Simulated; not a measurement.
# Run report: Al16HO24 (charge +1), molecular dynamics (part 1 of 2)

The run: molecular dynamics of Al16HO24 (defect cell, 41 atoms in the cell, total charge +1). Method and program: DFT LDA, scalar-relativistic, plane waves, PAW, PAW set soft_1, no spin polarisation.

The structure derives from an entry of the Crystallography Open Database. One setting was made poor on purpose. It belongs to a series of runs on one base structure; here: dynamics from the last frame of the run before.

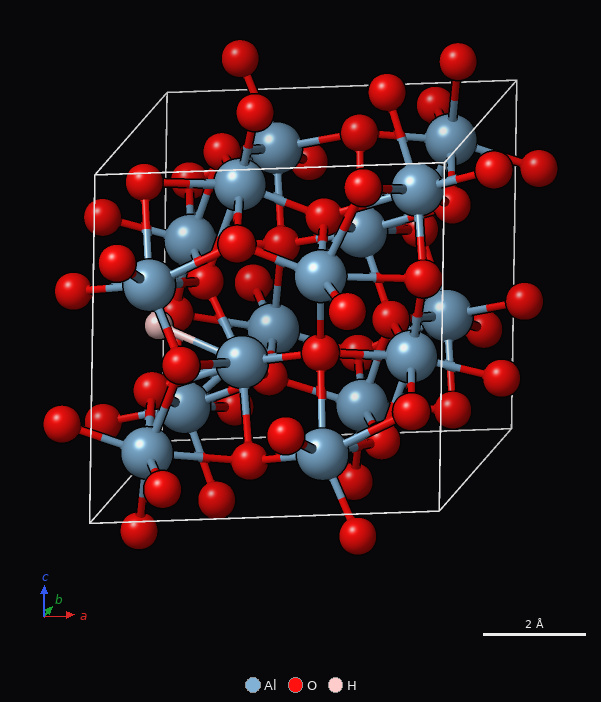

The starting structure (ball-and-stick view of the cell of the calculation, seen slightly off an axis; bonded neighbours outside the cell are drawn too).

**Input**
```yaml
accuracy: low
crystal:
  lattice:
    - [-4.7351, -2.733811, 4.300333]
    - [4.7351, -2.733811, 4.300333]
    - [0.0, 5.467623, 4.300333]
  atoms:
    - { symbol: Al, position: [0.36459694, 0.31931938, 0.37466893] }
    - { symbol: Al, position: [0.13480567, 0.13044383, 0.16674078] }
    - { symbol: Al, position: [0.63361127, 0.64441484, 0.66202402] }
    - { symbol: Al, position: [0.8477762, 0.83303223, 0.87307318] }
    - { symbol: O, position: [0.57864644, 0.38932383, 0.76710847] }
    - { symbol: O, position: [0.73549547, 0.57854203, 0.42318109] }
    - { symbol: O, position: [0.38663754, 0.74341415, 0.61029939] }
    - { symbol: O, position: [0.39146608, 0.56978689, 0.27185902] }
    - { symbol: O, position: [0.23931773, 0.39840085, 0.59223851] }
    - { symbol: O, position: [0.60626566, 0.2309578, 0.41379713] }
    - { symbol: Al, position: [0.84563051, 0.82857747, 0.3703172] }
    - { symbol: Al, position: [0.64926882, 0.61884512, 0.16876882] }
    - { symbol: Al, position: [0.13717666, 0.11406817, 0.65189206] }
    - { symbol: Al, position: [0.34482096, 0.34554072, 0.87781802] }
    - { symbol: O, position: [0.09147909, 0.88206736, 0.77122507] }
    - { symbol: O, position: [0.24278803, 0.05825309, 0.4313076] }
    - { symbol: O, position: [0.89605846, 0.23441279, 0.61440553] }
    - { symbol: O, position: [0.89940915, 0.08481572, 0.26842327] }
    - { symbol: O, position: [0.75046489, 0.89130799, 0.60701451] }
    - { symbol: O, position: [0.08577194, 0.73527187, 0.42500293] }
    - { symbol: Al, position: [0.85419026, 0.3387967, 0.84691467] }
    - { symbol: Al, position: [0.62299378, 0.13473489, 0.65551702] }
    - { symbol: Al, position: [0.13783187, 0.63227677, 0.17902742] }
    - { symbol: Al, position: [0.34979718, 0.82625258, 0.34936532] }
    - { symbol: O, position: [0.09332424, 0.39099851, 0.28541938] }
    - { symbol: O, position: [0.244506, 0.58145932, 0.92082492] }
    - { symbol: O, position: [0.89083208, 0.70707887, 0.12645695] }
    - { symbol: O, position: [0.90782374, 0.57130974, 0.7461504] }
    - { symbol: O, position: [0.75634079, 0.37478545, 0.12145165] }
    - { symbol: O, position: [0.09324157, 0.23839472, 0.91916196] }
    - { symbol: Al, position: [0.3495453, 0.82851988, 0.86883563] }
    - { symbol: Al, position: [0.14856617, 0.62839035, 0.65735282] }
    - { symbol: Al, position: [0.63876226, 0.12216608, 0.14734769] }
    - { symbol: Al, position: [0.84427028, 0.33900348, 0.36842514] }
    - { symbol: O, position: [0.58084748, 0.88524402, 0.25829364] }
    - { symbol: O, position: [0.75064221, 0.08545198, 0.91669179] }
    - { symbol: O, position: [0.40581203, 0.24438076, 0.10646676] }
    - { symbol: O, position: [0.39213899, 0.08593766, 0.76728771] }
    - { symbol: O, position: [0.23258742, 0.8771721, 0.11820313] }
    - { symbol: O, position: [0.60334518, 0.74846219, 0.92190931] }
    - { symbol: H, position: [0.10554724, 0.41171356, 0.46713836] }
total_charge: 1
basis:
  ecutwfc: 420.0
kpoints:
  mp_grid: { grid: [1, 1, 1] }
hamiltonian:
  xc: lda
  pseudopotentials: { kind: paw, paw: { folder: soft_1 } }
scf:
  occupations: { method: fermi_dirac, width: 0.002 }
  lower_state_search: "off"
  max_iter: 61
md:
  timestep: 0.75
  n_steps: 200
  ensemble: nvt_nose_hoover
  temperature: 840.0
  initial_velocities: maxwell_boltzmann
  seed: 178971
  nose_hoover: { tau: 200.0, chain_length: 5 }
```

Run as:
```bash
dft run input.yaml --threads 1 --pin off --max-ram 3072MiB --backend cpu --events-out ev --progress --plain --runs-dir out
```

**Log**
```
Warning: md: disabling space-group detection — thermal motion breaks the input geometry's symmetry, so no spatial operation reduces the k-mesh or symmetrises the density; time reversal is kept, so that k and −k are solved as one point where they differ and the mesh holds both, and exact exchange and, on two spinor components, a DFT+U term hold to it where the run has them: on two components no moment then forms, and a state that bears one, which a typed moment (crystal.atoms[].spin; refused beside efield: under a hybrid functional) reaches, can lie lower, under hf by electronvolts; crystal.symmetry.detect: false (a key that needs symmetry detection or time reversal refuses this as the deck is read) with time_reversal: false beside it drops time reversal too
Warning: [file] the record states the generating functional pbe (its physics header spells it `PBE`), which answers neither for hamiltonian.xc's functional nor for the lda family's — results may be inconsistent (PPs are generated against a specific XC)
Warning: [file] the record states the generating functional pbe (its physics header spells it `PBE`), which answers neither for hamiltonian.xc's functional nor for the lda family's — results may be inconsistent (PPs are generated against a specific XC)
Warning: [file] the record states the generating functional pbe (its physics header spells it `PBE`), which answers neither for hamiltonian.xc's functional nor for the lda family's — results may be inconsistent (PPs are generated against a specific XC)
Engine: dft, aarch64-unknown-linux-gnu
Pseudopotentials: kind: paw
Pseudopotential: Al, paw, valence charge 3, recommended cutoff 420 eV (normal), [file]
Pseudopotential: O, paw, valence charge 6, recommended cutoff 420 eV (normal), [file]
Pseudopotential: H, paw, valence charge 1, recommended cutoff 420 eV (normal), [file]
Functional definition: SPW92
  exchange = slater_x
  correlation = pw_c
Crystal: 41 atoms, lattice volume = 334.004 Å³
Basis set: ecut = 420 eV, 6501 PW (Γ)
Bands: 137, of which v1, the nominal top of the filled ones, is band 96 counted from 1 (95 counted from 0)
Symmetry: 1 space group operations
k-points: 1
Non-local potential: Al, projectors of the file, l = 0: 2, l = 1: 2, l = 2: 1
Non-local potential: O, projectors of the file, l = 0: 2, l = 1: 2, l = 2: 1
Non-local potential: H, projectors of the file, l = 0: 2, l = 1: 1
PAW form: soft (Blöchl's): semilocal exchange-correlation on the pseudo side does not see the compensation charge
PAW frozen core: Al, regenerated for the run's functional, and the local potential with it (the file was generated under x = pbe(κ = 0.804, μ = 0.2195149727645171), c = pbe(β = 0.06672455060314922))
PAW frozen core: O, regenerated for the run's functional, and the local potential with it (the file was generated under x = pbe(κ = 0.804, μ = 0.2195149727645171), c = pbe(β = 0.06672455060314922))
PAW one-centre angular grid: Al, 110 points (default); XC on 64 Gauss nodes
PAW one-centre angular grid: O, 110 points (default); XC on 64 Gauss nodes
PAW one-centre angular grid: H, 110 points (default); XC on 64 Gauss nodes
Initial density: superposition of atomic densities (chi_scale 0.1, normalization cell, long waves kept (reshape's long-wave potential 0.03 eV rms))
Initial wavefunctions: pseudopotential atomic-orbital guess
Functional: x = slater, c = lda
SCF iter   1: F=—  HF=-21639.332514 eV  |F-HF|=—  |Δ(HF+E_count)|=         —  Δρ=1.36e-1  dr2=5.72e1  ethr=3.10e-3  ⟨swp⟩=7.0  Hψ=645  notcnv=0  defer=11
preconditioner: auto → Resta (q_TF=auto, 2.488 Å⁻¹)  ε∞=3.3  [insulator: Δε(μ)=7.154 eV  Ē_g=18.451 eV  σ=0.002 eV  W_gap=1.00  n_scr=86 (ndim 8)  ℏωp=28.2 eV  f_vac=0.000  D(μ)=0.00/eV (n_scr^D=0)  ε∞_Penn≈3.3]
SCF iter   2: F=—  HF=-21622.174726 eV  |F-HF|=—  |Δ(HF+E_count)|=    1.72e1  Δρ=4.38e-2  dr2=3.21e0  ethr=3.10e-3  ⟨swp⟩=3.0  Hψ=267  notcnv=0  defer=34
SCF iter   3: F=—  HF=-21621.152868 eV  |F-HF|=—  |Δ(HF+E_count)|=    1.02e0  Δρ=2.17e-2  dr2=9.11e-1  ethr=1.67e-3  ⟨swp⟩=2.0  Hψ=164  notcnv=0  defer=34
SCF iter   4: F=—  HF=-21620.842776 eV  |F-HF|=—  |Δ(HF+E_count)|=   3.10e-1  Δρ=2.30e-3  dr2=1.08e-2  ethr=4.75e-4  ⟨swp⟩=3.0  Hψ=203  notcnv=0  defer=34
SCF iter   5: F=—  HF=-21620.841374 eV  |F-HF|=—  |Δ(HF+E_count)|=   1.40e-3  Δρ=1.03e-3  dr2=2.38e-3  ethr=5.60e-6  ⟨swp⟩=3.0  Hψ=267  notcnv=0  defer=34
SCF iter   6: F=—  HF=-21620.841081 eV  |F-HF|=—  |Δ(HF+E_count)|=   2.93e-4  Δρ=3.80e-4  dr2=3.40e-4  ethr=1.24e-6  ⟨swp⟩=2.0  Hψ=148  notcnv=0  defer=34
SCF iter   7: F=—  HF=-21620.841056 eV  |F-HF|=—  |Δ(HF+E_count)|=   2.45e-5  Δρ=1.35e-4  dr2=4.19e-5  ethr=1.77e-7  ⟨swp⟩=3.0  Hψ=208  notcnv=0  defer=34
SCF iter   8: F=—  HF=-21620.841029 eV  |F-HF|=—  |Δ(HF+E_count)|=   2.67e-5  Δρ=2.19e-5  dr2=1.14e-6  ethr=2.18e-8  ⟨swp⟩=2.0  Hψ=175  notcnv=0  defer=34
SCF iter   9: F=—  HF=-21620.841028 eV  |F-HF|=—  |Δ(HF+E_count)|=   1.92e-6  Δρ=7.40e-6  dr2=1.44e-7  ethr=5.93e-10  ⟨swp⟩=2.0  Hψ=189  notcnv=0  defer=34
SCF iter  10: F=—  HF=-21620.841028 eV  |F-HF|=—  |Δ(HF+E_count)|=   1.64e-8  Δρ=4.57e-6  dr2=4.83e-8  ethr=2.14e-11  ⟨swp⟩=4.0  Hψ=405  notcnv=0
SCF iter  11: F=-21620.841028 eV  HF=-21620.841028 eV  |F-HF|=4.00e-10  |Δ(HF+E_count)|=   1.24e-8  Δρ=5.75e-7  dr2=8.38e-10  ethr=2.14e-11  ⟨swp⟩=4.0  Hψ=390  notcnv=0
SCF 1 converged in 11 iterations: F = -21620.841028 eV  dr2 = 8.38e-10
  greatest PAW one-centre occupation: 0.856 electrons in one spin orbital (limit 2), on the O atom at site 8 (counted from 0), in its partial waves of l = 0
md step     0: t =     0.00 fs  T =   840.0 K  F+E_penalty+E_count = -21620.84102751 eV  E_kin = 4.343136 eV  conserved = -21616.49789154 eV  (11 SCF iters)
Initial density: handed on by an earlier stage of this run
Initial wavefunctions: those handed on with the density
iter 1 solved again at ethr=1.08e-5 eV; its pass at ethr=3.10e-3 eV (dr2=2.08e-2 eV) is discarded
SCF iter   1: F=—  HF=-21620.905005 eV  |F-HF|=—  |Δ(HF+E_count)|=         —  Δρ=2.43e-3  dr2=2.11e-2  ethr=1.08e-5  ⟨swp⟩=10.0  Hψ=802  notcnv=0
preconditioner: auto → Resta (q_TF=auto, 2.488 Å⁻¹)  ε∞=3.6  [insulator: Δε(μ)=5.797 eV  Ē_g=17.352 eV  σ=0.002 eV  W_gap=1.00  n_scr=86 (ndim 8)  ℏωp=28.2 eV  f_vac=0.000  D(μ)=0.00/eV (n_scr^D=0)  ε∞_Penn≈3.6]
SCF iter   2: F=—  HF=-21620.898812 eV  |F-HF|=—  |Δ(HF+E_count)|=   6.19e-3  Δρ=1.20e-3  dr2=4.61e-3  ethr=1.08e-5  ⟨swp⟩=6.0  Hψ=260  notcnv=0
SCF iter   3: F=—  HF=-21620.897218 eV  |F-HF|=—  |Δ(HF+E_count)|=   1.59e-3  Δρ=4.36e-4  dr2=7.05e-4  ethr=2.40e-6  ⟨swp⟩=6.0  Hψ=326  notcnv=0
SCF iter   4: F=—  HF=-21620.897031 eV  |F-HF|=—  |Δ(HF+E_count)|=   1.87e-4  Δρ=1.21e-4  dr2=3.70e-5  ethr=3.67e-7  ⟨swp⟩=6.0  Hψ=328  notcnv=0
SCF iter   5: F=—  HF=-21620.897012 eV  |F-HF|=—  |Δ(HF+E_count)|=   1.83e-5  Δρ=4.68e-5  dr2=5.32e-6  ethr=1.93e-8  ⟨swp⟩=2.0  Hψ=274  notcnv=0
SCF iter   6: F=—  HF=-21620.897011 eV  |F-HF|=—  |Δ(HF+E_count)|=   1.43e-6  Δρ=1.15e-5  dr2=2.90e-7  ethr=2.77e-9  ⟨swp⟩=2.0  Hψ=233  notcnv=0
SCF iter   7: F=-21620.897011 eV  HF=-21620.897011 eV  |F-HF|=2.78e-8  |Δ(HF+E_count)|=   6.33e-8  Δρ=3.91e-6  dr2=3.72e-8  ethr=2.14e-11  ⟨swp⟩=4.0  Hψ=405  notcnv=0
SCF 2 converged in 7 iterations: F = -21620.897011 eV  dr2 = 3.72e-8
md step     1: t =     0.75 fs  T =   850.6 K  F+E_penalty+E_count = -21620.89701079 eV  E_kin = 4.398046 eV  conserved = -21616.49896466 eV  (7 SCF iters)
[... from here on the SCF iterations and repeated set-up lines of each step are left out, up to the last step ...]
md step     2: t =     1.50 fs  T =   856.7 K  F+E_penalty+E_count = -21620.92996733 eV  E_kin = 4.429323 eV  conserved = -21616.50064258 eV  (8 SCF iters)
md step     3: t =     2.25 fs  T =   854.0 K  F+E_penalty+E_count = -21620.91865710 eV  E_kin = 4.415773 eV  conserved = -21616.50287858 eV  (7 SCF iters)
md step     4: t =     3.00 fs  T =   838.2 K  F+E_penalty+E_count = -21620.83819136 eV  E_kin = 4.333714 eV  conserved = -21616.50446613 eV  (7 SCF iters)
md step     5: t =     3.75 fs  T =   808.0 K  F+E_penalty+E_count = -21620.67979464 eV  E_kin = 4.177495 eV  conserved = -21616.50228281 eV  (5 SCF iters)
md step     6: t =     4.50 fs  T =   773.1 K  F+E_penalty+E_count = -21620.49225143 eV  E_kin = 3.997117 eV  conserved = -21616.49511724 eV  (6 SCF iters)
md step     7: t =     5.25 fs  T =   753.2 K  F+E_penalty+E_count = -21620.38533204 eV  E_kin = 3.894290 eV  conserved = -21616.49103285 eV  (4 SCF iters)
md step     8: t =     6.00 fs  T =   758.1 K  F+E_penalty+E_count = -21620.41615278 eV  E_kin = 3.919827 eV  conserved = -21616.49633618 eV  (4 SCF iters)
md step     9: t =     6.75 fs  T =   775.2 K  F+E_penalty+E_count = -21620.51071565 eV  E_kin = 4.008289 eV  conserved = -21616.50246649 eV  (5 SCF iters)
md step    10: t =     7.50 fs  T =   786.8 K  F+E_penalty+E_count = -21620.57129322 eV  E_kin = 4.067905 eV  conserved = -21616.50346727 eV  (7 SCF iters)
md step    11: t =     8.25 fs  T =   786.2 K  F+E_penalty+E_count = -21620.56672909 eV  E_kin = 4.065127 eV  conserved = -21616.50172821 eV  (5 SCF iters)
md step    12: t =     9.00 fs  T =   775.8 K  F+E_penalty+E_count = -21620.51116635 eV  E_kin = 4.011386 eV  conserved = -21616.49996091 eV  (4 SCF iters)
md step    13: t =     9.75 fs  T =   759.6 K  F+E_penalty+E_count = -21620.42592332 eV  E_kin = 3.927289 eV  conserved = -21616.49887756 eV  (4 SCF iters)
md step    14: t =    10.50 fs  T =   740.4 K  F+E_penalty+E_count = -21620.32605547 eV  E_kin = 3.828097 eV  conserved = -21616.49827186 eV  (5 SCF iters)
md step    15: t =    11.25 fs  T =   720.2 K  F+E_penalty+E_count = -21620.22121310 eV  E_kin = 3.723818 eV  conserved = -21616.49779112 eV  (4 SCF iters)
md step    16: t =    12.00 fs  T =   700.7 K  F+E_penalty+E_count = -21620.11968108 eV  E_kin = 3.622968 eV  conserved = -21616.49720324 eV  (4 SCF iters)
md step    17: t =    12.75 fs  T =   683.7 K  F+E_penalty+E_count = -21620.03113110 eV  E_kin = 3.535204 eV  conserved = -21616.49652498 eV  (4 SCF iters)
md step    18: t =    13.50 fs  T =   671.3 K  F+E_penalty+E_count = -21619.96612441 eV  E_kin = 3.470838 eV  conserved = -21616.49600892 eV  (4 SCF iters)
md step    19: t =    14.25 fs  T =   664.8 K  F+E_penalty+E_count = -21619.93254187 eV  E_kin = 3.437508 eV  conserved = -21616.49589940 eV  (4 SCF iters)
md step    20: t =    15.00 fs  T =   664.8 K  F+E_penalty+E_count = -21619.93224177 eV  E_kin = 3.437100 eV  conserved = -21616.49616891 eV  (7 SCF iters)
md step    21: t =    15.75 fs  T =   670.4 K  F+E_penalty+E_count = -21619.96140347 eV  E_kin = 3.466032 eV  conserved = -21616.49658122 eV  (4 SCF iters)
md step    22: t =    16.50 fs  T =   680.5 K  F+E_penalty+E_count = -21620.01378315 eV  E_kin = 3.518242 eV  conserved = -21616.49695549 eV  (4 SCF iters)
md step    23: t =    17.25 fs  T =   693.9 K  F+E_penalty+E_count = -21620.08335273 eV  E_kin = 3.587727 eV  conserved = -21616.49726737 eV  (4 SCF iters)
md step    24: t =    18.00 fs  T =   709.6 K  F+E_penalty+E_count = -21620.16477856 eV  E_kin = 3.669108 eV  conserved = -21616.49756108 eV  (4 SCF iters)
md step    25: t =    18.75 fs  T =   726.7 K  F+E_penalty+E_count = -21620.25280954 eV  E_kin = 3.757097 eV  conserved = -21616.49787573 eV  (3 SCF iters)
md step    26: t =    19.50 fs  T =   743.8 K  F+E_penalty+E_count = -21620.34172585 eV  E_kin = 3.845899 eV  conserved = -21616.49828295 eV  (3 SCF iters)
md step    27: t =    20.25 fs  T =   759.8 K  F+E_penalty+E_count = -21620.42450488 eV  E_kin = 3.928268 eV  conserved = -21616.49900448 eV  (4 SCF iters)
md step    28: t =    21.00 fs  T =   772.2 K  F+E_penalty+E_count = -21620.49003269 eV  E_kin = 3.992580 eV  conserved = -21616.50054965 eV  (4 SCF iters)
md step    29: t =    21.75 fs  T =   776.9 K  F+E_penalty+E_count = -21620.51705990 eV  E_kin = 4.017046 eV  conserved = -21616.50345207 eV  (4 SCF iters)
md step    30: t =    22.50 fs  T =   767.3 K  F+E_penalty+E_count = -21620.47009316 eV  E_kin = 3.967261 eV  conserved = -21616.50661991 eV  (7 SCF iters)
md step    31: t =    23.25 fs  T =   739.0 K  F+E_penalty+E_count = -21620.32161095 eV  E_kin = 3.821127 eV  conserved = -21616.50462297 eV  (5 SCF iters)
md step    32: t =    24.00 fs  T =   703.9 K  F+E_penalty+E_count = -21620.12826571 eV  E_kin = 3.639297 eV  conserved = -21616.49345626 eV  (6 SCF iters)
md step    33: t =    24.75 fs  T =   691.6 K  F+E_penalty+E_count = -21620.05904259 eV  E_kin = 3.575750 eV  conserved = -21616.48813438 eV  (5 SCF iters)
md step    34: t =    25.50 fs  T =   714.1 K  F+E_penalty+E_count = -21620.18558438 eV  E_kin = 3.692239 eV  conserved = -21616.49856131 eV  (7 SCF iters)
md step    35: t =    26.25 fs  T =   747.2 K  F+E_penalty+E_count = -21620.36361675 eV  E_kin = 3.863146 eV  conserved = -21616.50609114 eV  (6 SCF iters)
md step    36: t =    27.00 fs  T =   767.0 K  F+E_penalty+E_count = -21620.46420233 eV  E_kin = 3.965467 eV  conserved = -21616.50478805 eV  (5 SCF iters)
md step    37: t =    27.75 fs  T =   770.9 K  F+E_penalty+E_count = -21620.48050796 eV  E_kin = 3.985807 eV  conserved = -21616.50120221 eV  (5 SCF iters)
md step    38: t =    28.50 fs  T =   765.8 K  F+E_penalty+E_count = -21620.45150512 eV  E_kin = 3.959654 eV  conserved = -21616.49881084 eV  (4 SCF iters)
md step    39: t =    29.25 fs  T =   757.5 K  F+E_penalty+E_count = -21620.40700995 eV  E_kin = 3.916705 eV  conserved = -21616.49772939 eV  (4 SCF iters)
md step    40: t =    30.00 fs  T =   748.7 K  F+E_penalty+E_count = -21620.36064506 eV  E_kin = 3.871210 eV  conserved = -21616.49732918 eV  (7 SCF iters)
md step    41: t =    30.75 fs  T =   740.4 K  F+E_penalty+E_count = -21620.31695909 eV  E_kin = 3.828169 eV  conserved = -21616.49716127 eV  (4 SCF iters)
md step    42: t =    31.50 fs  T =   732.9 K  F+E_penalty+E_count = -21620.27743947 eV  E_kin = 3.789279 eV  conserved = -21616.49701627 eV  (4 SCF iters)
```

The LDA dynamics run behind this (41 atoms in its input) took 7.1 min on one thread of Arm Neoverse V2, with a peak memory of 0.4 GiB. The host was shared with other jobs. The program was a development build.
